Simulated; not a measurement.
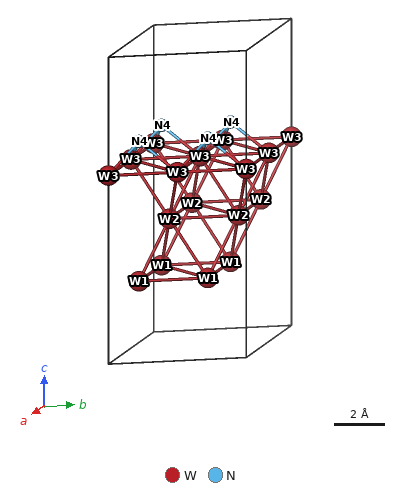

*The structure as given in the input (ball-and-stick view of the 2 × 2 repeat of the cell, with the vacuum cut short, seen slightly off an axis; atoms are numbered from 1 in the order of the input). An atom can appear more than once, as a periodic image.*

## Run report: W$_{3}$N, geometry relaxation (part 1 of 2)

System: W$_{3}$N (slab, 4 atoms in the cell).
Method: DFT PBE, scalar-relativistic, plane waves, PAW, PAW set soft_1, no spin polarisation.

The structure derives from an entry of the Crystallography Open Database. The input holds or restrains some coordinates. Forces given for the steps count only the free coordinates. Figures and captions count atoms from 1; the log counts them from 0 in places.

### Log
```
Engine: dft, x86_64-unknown-linux-gnu
Pseudopotentials: kind: paw
Pseudopotential: W, paw, valence charge 14, recommended cutoff 420 eV (normal), [file]
Pseudopotential: N, paw, valence charge 5, recommended cutoff 420 eV (normal), [file]
Functional definition: PBE
  parameter kappa = 0.804
  parameter beta = 0.06672455060314922
  exchange = pbe_x(kappa = kappa, mu = beta*pi^2/3)
  correlation = pbe_c(beta = beta)
Crystal: 4 atoms, lattice volume = 142.545 Å³
Basis set: ecut = 420 eV, 2791 PW (Γ), exchange–correlation on 40×40×288 points (8 copies of the dense FFT grid, shifted against one another)
Bands: 29, of which v1, the nominal top of the filled ones, is band 24 counted from 1 (23 counted from 0)
Symmetry: 6 space group operations
Space group: P3m1 (ITA 156), of the structure as read, at distance tolerance 5.2e-5 Å
k-points: 12 of 81 (time reversal used)
Non-local potential: W, projectors of the file, l = 0: 3, l = 1: 2, l = 2: 2, l = 3: 1
Non-local potential: N, projectors of the file, l = 0: 2, l = 1: 2, l = 2: 1
PAW form: soft (Blöchl's): semilocal exchange-correlation on the pseudo side does not see the compensation charge
PAW one-centre angular grid: W, 590 points (default); XC on 64 Gauss nodes
PAW one-centre angular grid: N, 110 points (default); XC on 64 Gauss nodes
Initial density: superposition of atomic densities (neutral atoms: chi_scale 0, normalization atom)
Initial wavefunctions: pseudopotential atomic-orbital guess
Functional: x = pbe(κ = 0.804, μ = 0.2195149727645171), c = pbe(β = 0.06672455060314922)
SCF iter   1: F=—  HF=-31541.812690 eV  |F-HF|=—  |Δ(HF+E_count)|=         —  Δρ=7.51e-2  dr2=2.21e1  ethr=3.10e-3  p=-0.000 e·Å  D=-1.63e-6 V/Å  ΔV_dip=0.00 eV  dr2_dipole=8.38e0  V_vac-E_F(+/−)=7.34/7.34 eV  ⟨swp⟩=7.6  Hψ=1711  notcnv=0
efield: sawtooth ramp at fractional position 0.8230 (placed from the atoms, in the widest stretch of the axis that holds none; the zero of the levels goes with the place), width 0.0400; the density the first Hamiltonian is built on has a dipole p = -0.000 e·Å; the dipole correction subtracts the counter field D = -1.63e-6 V/Å, which shifts the + side's vacuum level by +0.00 eV against the − side's; the planar-averaged density in the ramp window peaks in size at 2.8e-6 e/Å³
preconditioner: auto → LDOS  [metal: Δε(μ)=0.087 eV  Ē_g=6.664 eV  σ=0.100 eV  W_gap=0.45  n_scr=14 (ndim 8)  ℏωp=14.9 eV  f_vac=0.533  D(μ)=5.00/eV (n_scr^D=16)  β→1.0]
SCF iter   2: F=—  HF=-31540.170580 eV  |F-HF|=—  |Δ(HF+E_count)|=    1.64e0  Δρ=6.23e-2  dr2=1.14e1  ethr=3.10e-3  p=-0.061 e·Å  D=-7.71e-2 V/Å  ΔV_dip=1.56 eV  dr2_dipole=3.01e0  V_vac-E_F(+/−)=6.48/4.93 eV  ⟨swp⟩=4.2  Hψ=1005  notcnv=0  defer=8
SCF iter   3: F=—  HF=-31539.227530 eV  |F-HF|=—  |Δ(HF+E_count)|=   9.43e-1  Δρ=7.85e-3  dr2=1.28e-1  ethr=3.10e-3  p=-0.043 e·Å  D=-5.48e-2 V/Å  ΔV_dip=1.11 eV  dr2_dipole=1.42e-2  V_vac-E_F(+/−)=6.57/5.46 eV  ⟨swp⟩=3.4  Hψ=859  notcnv=0  defer=8
SCF iter   4: F=—  HF=-31539.228531 eV  |F-HF|=—  |Δ(HF+E_count)|=   1.00e-3  Δρ=3.08e-3  dr2=2.17e-2  ethr=2.72e-4  p=-0.041 e·Å  D=-5.26e-2 V/Å  ΔV_dip=1.06 eV  dr2_dipole=6.85e-4  V_vac-E_F(+/−)=6.51/5.45 eV  ⟨swp⟩=2.5  Hψ=573  notcnv=0  defer=6
SCF iter   5: F=—  HF=-31539.230087 eV  |F-HF|=—  |Δ(HF+E_count)|=   1.56e-3  Δρ=1.22e-3  dr2=3.40e-3  ethr=4.62e-5  p=-0.044 e·Å  D=-5.58e-2 V/Å  ΔV_dip=1.13 eV  dr2_dipole=3.32e-6  V_vac-E_F(+/−)=6.48/5.36 eV  ⟨swp⟩=2.2  Hψ=507  notcnv=0  defer=6
SCF iter   6: F=—  HF=-31539.229815 eV  |F-HF|=—  |Δ(HF+E_count)|=   2.72e-4  Δρ=3.63e-4  dr2=9.52e-4  ethr=7.24e-6  p=-0.044 e·Å  D=-5.62e-2 V/Å  ΔV_dip=1.14 eV  dr2_dipole=4.33e-5  V_vac-E_F(+/−)=6.48/5.34 eV  ⟨swp⟩=2.9  Hψ=649  notcnv=0  defer=5
SCF iter   7: F=—  HF=-31539.229803 eV  |F-HF|=—  |Δ(HF+E_count)|=   1.17e-5  Δρ=1.12e-4  dr2=6.17e-5  ethr=2.03e-6  p=-0.045 e·Å  D=-5.74e-2 V/Å  ΔV_dip=1.16 eV  dr2_dipole=9.06e-7  V_vac-E_F(+/−)=6.48/5.32 eV  ⟨swp⟩=1.6  Hψ=395  notcnv=0  defer=5
SCF iter   8: F=-31539.229811 eV  HF=-31539.229821 eV  |F-HF|=9.26e-6  |Δ(HF+E_count)|=   1.75e-5  Δρ=4.79e-5  dr2=9.32e-6  ethr=3.32e-8  p=-0.046 e·Å  D=-5.86e-2 V/Å  ΔV_dip=1.18 eV  dr2_dipole=4.31e-6  V_vac-E_F(+/−)=6.49/5.30 eV  ⟨swp⟩=20.9  Hψ=3792  notcnv=0
SCF 1 converged in 8 iterations: F = -31539.229811 eV  dr2 = 9.32e-6
  greatest PAW one-centre occupation: 0.999 electrons in one spin orbital (limit 2), on the W atom at site 2 (counted from 0), in its partial waves of l = 0
relax step   1: F+E_penalty+E_count = -31539.22981137 eV  Δ(F+E_penalty+E_count) = +0.000e0 eV  max|allowed force component| = 1.728e0 eV/Å  Δτ_max = 0.0000 Å  (8 SCF iters, dr2 threshold 1.56e-5 eV, accepted)
Initial density: handed on by an earlier stage of this run
Initial wavefunctions: those handed on with the density
iter 1 solved again at ethr=3.75e-4 eV; its pass at ethr=3.10e-3 eV (dr2=1.76e-1 eV) is discarded
SCF iter   1: F=—  HF=-31539.330308 eV  |F-HF|=—  |Δ(HF+E_count)|=         —  Δρ=5.58e-3  dr2=1.66e-1  ethr=3.75e-4  p=-0.046 e·Å  D=-5.85e-2 V/Å  ΔV_dip=1.18 eV  dr2_dipole=7.77e-2  V_vac-E_F(+/−)=6.46/5.28 eV  ⟨swp⟩=1.4  Hψ=1252  notcnv=0  defer=6
efield: sawtooth ramp at fractional position 0.8230 (handed on by an earlier solve), width 0.0400; the density the first Hamiltonian is built on has a dipole p = -0.046 e·Å; the dipole correction subtracts the counter field D = -5.85e-2 V/Å, which shifts the + side's vacuum level by +1.18 eV against the − side's; the planar-averaged density in the ramp window peaks in size at 4.9e-6 e/Å³
preconditioner: auto → LDOS  [metal: Δε(μ)=0.115 eV  Ē_g=6.065 eV  σ=0.100 eV  W_gap=0.46  n_scr=14 (ndim 8)  ℏωp=14.9 eV  f_vac=0.545  D(μ)=4.48/eV (n_scr^D=14)  β→1.0]
SCF iter   2: F=—  HF=-31539.316263 eV  |F-HF|=—  |Δ(HF+E_count)|=   1.40e-2  Δρ=4.07e-3  dr2=3.09e-2  ethr=3.52e-4  p=-0.027 e·Å  D=-3.47e-2 V/Å  ΔV_dip=0.70 eV  dr2_dipole=5.35e-3  V_vac-E_F(+/−)=6.00/5.29 eV  ⟨swp⟩=2.2  Hψ=533  notcnv=0  defer=6
SCF iter   3: F=—  HF=-31539.312544 eV  |F-HF|=—  |Δ(HF+E_count)|=   3.72e-3  Δρ=1.81e-3  dr2=5.05e-3  ethr=6.57e-5  p=-0.032 e·Å  D=-4.03e-2 V/Å  ΔV_dip=0.81 eV  dr2_dipole=3.80e-4  V_vac-E_F(+/−)=6.11/5.30 eV  ⟨swp⟩=2.9  Hψ=532  notcnv=0  defer=6
SCF iter   4: F=—  HF=-31539.311453 eV  |F-HF|=—  |Δ(HF+E_count)|=   1.09e-3  Δρ=1.53e-4  dr2=9.84e-5  ethr=1.07e-5  p=-0.030 e·Å  D=-3.78e-2 V/Å  ΔV_dip=0.76 eV  dr2_dipole=3.50e-6  V_vac-E_F(+/−)=6.06/5.30 eV  ⟨swp⟩=2.3  Hψ=502  notcnv=0  defer=6
SCF iter   5: F=-31539.311432 eV  HF=-31539.311449 eV  |F-HF|=1.73e-5  |Δ(HF+E_count)|=   4.29e-6  Δρ=5.35e-5  dr2=1.81e-5  ethr=2.09e-7  p=-0.030 e·Å  D=-3.78e-2 V/Å  ΔV_dip=0.76 eV  dr2_dipole=2.16e-6  V_vac-E_F(+/−)=6.07/5.30 eV  ⟨swp⟩=20.0  Hψ=3847  notcnv=0
SCF 2 converged in 5 iterations: F = -31539.311432 eV  dr2 = 1.81e-5
relax step   2: F+E_penalty+E_count = -31539.31143178 eV  Δ(F+E_penalty+E_count) = -8.162e-2 eV  max|allowed force component| = 4.046e-1 eV/Å  Δτ_max = 0.0755 Å  (5 SCF iters, dr2 threshold 1.00e-4 eV, accepted)
SCF iter   1: F=—  HF=-31539.317342 eV  |F-HF|=—  |Δ(HF+E_count)|=         —  Δρ=1.61e-3  dr2=9.03e-3  ethr=2.96e-4  p=-0.030 e·Å  D=-3.78e-2 V/Å  ΔV_dip=0.76 eV  dr2_dipole=3.60e-3  V_vac-E_F(+/−)=6.06/5.30 eV  ⟨swp⟩=2.0  Hψ=692  notcnv=0  defer=5
efield: sawtooth ramp at fractional position 0.8230 (handed on by an earlier solve), width 0.0400; the density the first Hamiltonian is built on has a dipole p = -0.030 e·Å; the dipole correction subtracts the counter field D = -3.78e-2 V/Å, which shifts the + side's vacuum level by +0.76 eV against the − side's; the planar-averaged density in the ramp window peaks in size at 5.6e-6 e/Å³
preconditioner: auto → LDOS  [metal: Δε(μ)=0.036 eV  Ē_g=6.113 eV  σ=0.100 eV  W_gap=0.20  n_scr=14 (ndim 8)  ℏωp=14.9 eV  f_vac=0.546  D(μ)=4.76/eV (n_scr^D=14)  β→1.0]
SCF iter   2: F=—  HF=-31539.316154 eV  |F-HF|=—  |Δ(HF+E_count)|=   1.19e-3  Δρ=1.22e-3  dr2=2.08e-3  ethr=1.92e-5  p=-0.024 e·Å  D=-3.06e-2 V/Å  ΔV_dip=0.62 eV  dr2_dipole=1.46e-4  V_vac-E_F(+/−)=5.92/5.30 eV  ⟨swp⟩=2.6  Hψ=573  notcnv=0  defer=5
SCF iter   3: F=—  HF=-31539.315733 eV  |F-HF|=—  |Δ(HF+E_count)|=   4.20e-4  Δρ=2.57e-4  dr2=2.05e-4  ethr=4.42e-6  p=-0.026 e·Å  D=-3.26e-2 V/Å  ΔV_dip=0.66 eV  dr2_dipole=6.10e-5  V_vac-E_F(+/−)=5.96/5.30 eV  ⟨swp⟩=3.0  Hψ=525  notcnv=0  defer=5
SCF iter   4: F=—  HF=-31539.315713 eV  |F-HF|=—  |Δ(HF+E_count)|=   1.98e-5  Δρ=3.95e-5  dr2=1.10e-5  ethr=4.37e-7  p=-0.025 e·Å  D=-3.22e-2 V/Å  ΔV_dip=0.65 eV  dr2_dipole=5.67e-6  V_vac-E_F(+/−)=5.95/5.30 eV  ⟨swp⟩=2.3  Hψ=480  notcnv=0  defer=5
SCF iter   5: F=-31539.315711 eV  HF=-31539.315713 eV  |F-HF|=1.46e-6  |Δ(HF+E_count)|=   6.12e-7  Δρ=1.82e-5  dr2=1.51e-6  ethr=2.18e-8  p=-0.025 e·Å  D=-3.21e-2 V/Å  ΔV_dip=0.65 eV  dr2_dipole=2.85e-7  V_vac-E_F(+/−)=5.95/5.30 eV  ⟨swp⟩=17.8  Hψ=3498  notcnv=0
SCF 3 converged in 5 iterations: F = -31539.315711 eV  dr2 = 1.51e-6
relax step   3: F+E_penalty+E_count = -31539.31571133 eV  Δ(F+E_penalty+E_count) = -4.280e-3 eV  max|allowed force component| = 1.481e-2 eV/Å  Δτ_max = 0.0219 Å  (5 SCF iters, dr2 threshold 1.02e-5 eV, accepted)
iter 1 solved again at ethr=3.21e-9 eV; its pass at ethr=3.10e-3 eV (dr2=1.51e-6 eV) is discarded
SCF iter   1: F=—  HF=-31539.315717 eV  |F-HF|=—  |Δ(HF+E_count)|=         —  Δρ=1.82e-5  dr2=1.51e-6  ethr=3.21e-9  p=-0.025 e·Å  D=-3.21e-2 V/Å  ΔV_dip=0.65 eV  dr2_dipole=2.83e-7  V_vac-E_F(+/−)=5.95/5.30 eV  ⟨swp⟩=1.0  Hψ=984  notcnv=0
efield: sawtooth ramp at fractional position 0.8230 (handed on by an earlier solve), width 0.0400; the density the first Hamiltonian is built on has a dipole p = -0.025 e·Å; the dipole correction subtracts the counter field D = -3.21e-2 V/Å, which shifts the + side's vacuum level by +0.65 eV against the − side's; the planar-averaged density in the ramp window peaks in size at 5.5e-6 e/Å³
preconditioner: auto → LDOS  [metal: Δε(μ)=0.038 eV  Ē_g=6.115 eV  σ=0.100 eV  W_gap=0.21  n_scr=14 (ndim 8)  ℏωp=14.9 eV  f_vac=0.546  D(μ)=4.76/eV (n_scr^D=14)  β→1.0]
SCF iter   2: F=—  HF=-31539.315713 eV  |F-HF|=—  |Δ(HF+E_count)|=   4.23e-6  Δρ=1.28e-5  dr2=4.35e-7  ethr=3.21e-9  p=-0.025 e·Å  D=-3.21e-2 V/Å  ΔV_dip=0.65 eV  dr2_dipole=7.06e-8  V_vac-E_F(+/−)=5.95/5.30 eV  ⟨swp⟩=2.0  Hψ=483  notcnv=0
SCF iter   3: F=-31539.315713 eV  HF=-31539.315713 eV  |F-HF|=7.35e-8  |Δ(HF+E_count)|=   5.90e-8  Δρ=2.84e-6  dr2=8.78e-8  ethr=2.13e-10  p=-0.025 e·Å  D=-3.21e-2 V/Å  ΔV_dip=0.65 eV  dr2_dipole=1.80e-8  V_vac-E_F(+/−)=5.95/5.30 eV  ⟨swp⟩=9.8  Hψ=2933  notcnv=0
SCF 4 converged in 3 iterations: F = -31539.315713 eV  dr2 = 8.78e-8
relax step   4: F+E_penalty+E_count = -31539.31571276 eV  Δ(F+E_penalty+E_count) = -1.435e-6 eV  max|allowed force component| = 1.565e-2 eV/Å  Δτ_max = 0.0000 Å  (3 SCF iters, accepted)
```

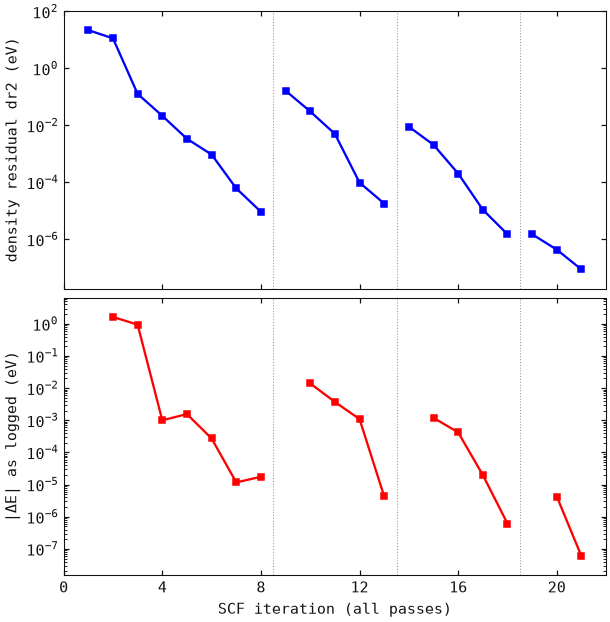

*Convergence of the self-consistent field: density residual dr2 and size of the energy change against the SCF iteration. The dotted lines part the SCF passes of the relaxation: geometry steps, rejected trials and re-solves on a re-selected basis.*

The passes take 8, 5, 5 and 3 iterations.

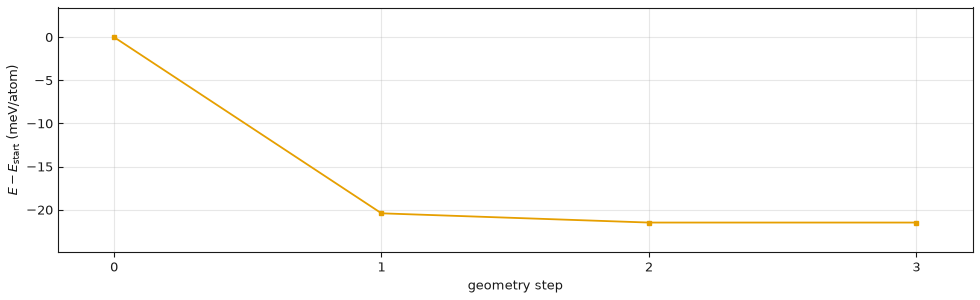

*Progress of the restrained relaxation, step by step (the first geometry is step 0 here and step 1 in the log).*

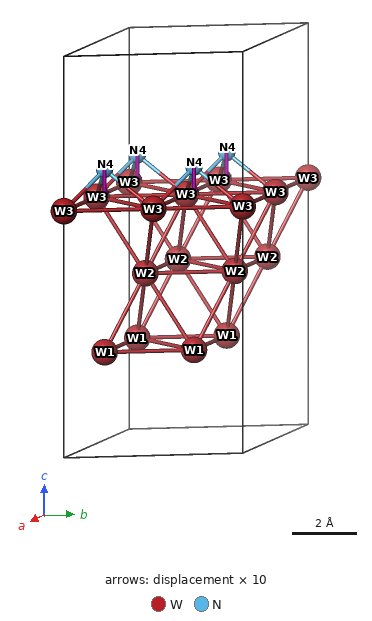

*The starting structure with the displacements as pink arrows, magnified 10 times (ball-and-stick view of the 2 × 2 repeat of the cell, with the vacuum cut short, seen slightly off an axis).*

Over 3 geometry steps the energy falls by 21.5 meV per atom. The largest force component goes from 1.7 to 0.016 eV/Å. N4 moves most: 0.097 Å. W stays in place. The cell doesn't change. Among the contacts that change: W3–N4 2.015 → 1.961 Å. Among the angles that change: W3–N4–W3 90.2° → 93.4°. (Atoms are counted from 1 in the order of the input.)

Time and hardware: the PBE relaxation behind this (4 atoms in its input) took 68 s (wall time) on one thread of AMD EPYC 7571, with a peak memory of 0.41 GiB. The command was `dft run input.yaml --threads 1 --pin off --max-ram 3072MiB --backend cpu --events-out ev --progress --plain --runs-dir out`. The host was shared, so the time is rough. The program was a development build.
